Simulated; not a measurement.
# Relaxation around an S vacancy in Rb₂Ni₃S₄

An S vacancy in Rb₂Ni₃S₄, a crystal with space group Fmmm: charge state −1, in a supercell of 35 atoms whose total spin moment was set to 1 μB. The atoms were relaxed with PBEsol.

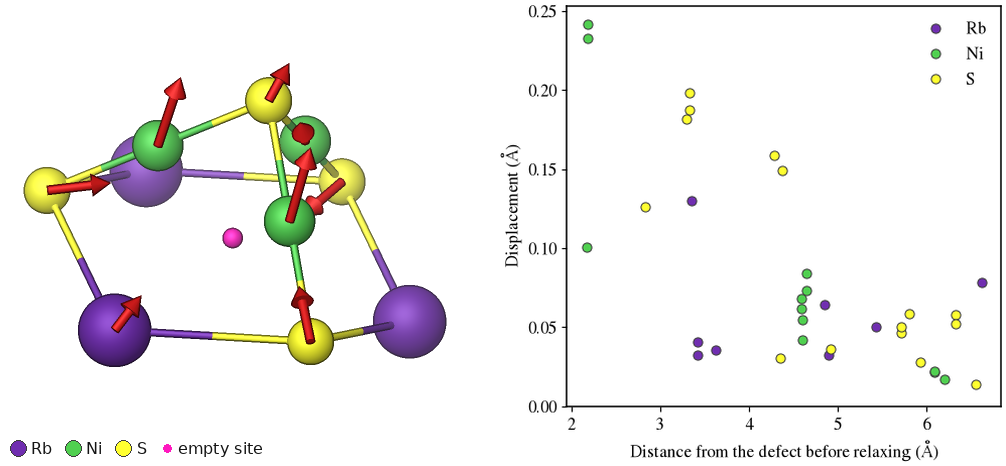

Left: the surroundings of the defect before relaxing, with arrows 6 times as long as the displacements. Right: how far each atom moves.

The nearest neighbours of the empty site are three Ni. Their distance from it grows from 2.18 to 2.28 Å on average. They don't all do so alike: afterwards they lie between 2.19 and 2.33 Å away. Most of their motion is sideways. The largest displacement is 0.24 Å; beyond 3.7 Å, half the shortest distance between a defect and its periodic image, no atom moves by more than 0.16 Å.

Run time: 3.6 min on 4 threads of Arm Neoverse V2, shared host (relaxation of atoms, PBEsol, spin-polarised, Rb8Ni12S15, 35 atoms, charge -1, k-mesh 1×1×1, cutoff 420 eV).
